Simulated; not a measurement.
# Spin-resolved density of states of FeNi₃

Awaruite (FeNi₃), cubic, space group Pm3̄m (No. 221), with a = 3.545 Å. Calculated with the PBE functional (a plane-wave cutoff of 420 eV and 10 × 10 × 10 k-points); the density of states was taken on 14 × 14 × 14 k-points. Moments: Ni 0.7 μB and Fe 2.9 μB, all in one direction; whether another order lies lower isn't shown here.

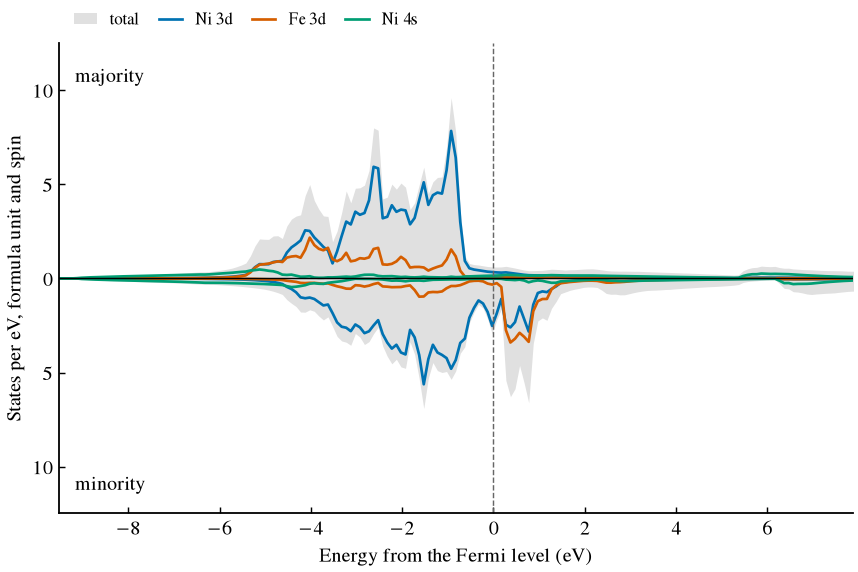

The net spin moment, the surplus of filled majority states, is 4.80 μB per formula unit. At the Fermi level the two spins have 0.61 (majority) and 2.8 (minority) states per eV and formula unit. Minority states prevail there. Averaged over filled and empty states, the Ni 3d states of the two spins are centred at −2.13 and −1.43 eV, an exchange splitting of 0.70 eV.

The run (SCF, states at listed k-points, bands and DOS, PBE, spin-polarised, FeNi3, 4 atoms, k-mesh 10×10×10, cutoff 420 eV, dense mesh 14×14×14) took 33 s on 2 threads of Arm Neoverse V1, shared host.
